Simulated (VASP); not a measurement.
# How the atoms sit in SrZrO₃

SrZrO₃ (space group Pm3̄m, No. 221), with a = 4.101 Å. The picture shows the structure after relaxing cell and atoms with LDA in VASP.

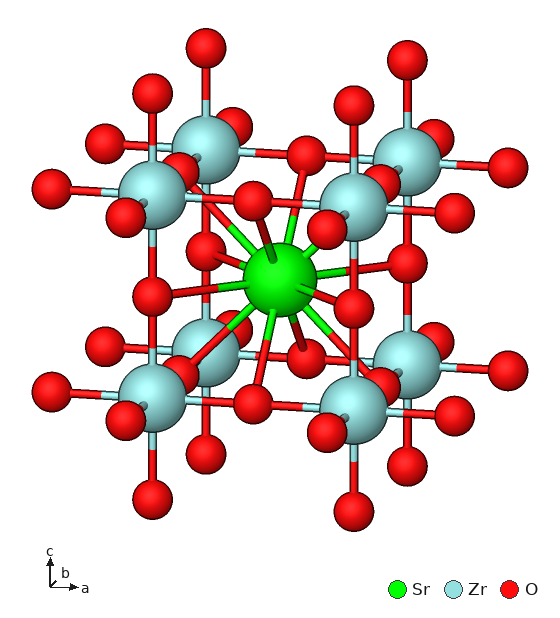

Atoms beyond the cell are drawn where they complete the neighbours of those inside.

## Questions

1. How many O atoms surround each Sr, and how are they arranged?
2. How many O atoms surround each Zr, and how are they arranged?

## Answers

1. Twelve O, at the corners of a regular cuboctahedron, 2.90 Å away.
2. Six O, at the corners of a regular octahedron, 2.05 Å away.

The run (VASP, cell relaxation, LDA, SrZrO3, 5 atoms, k-mesh 6×6×6, cutoff 520 eV) took 8 s on 8 MPI ranks of Intel Xeon 6975P-C (Granite Rapids), shared host.
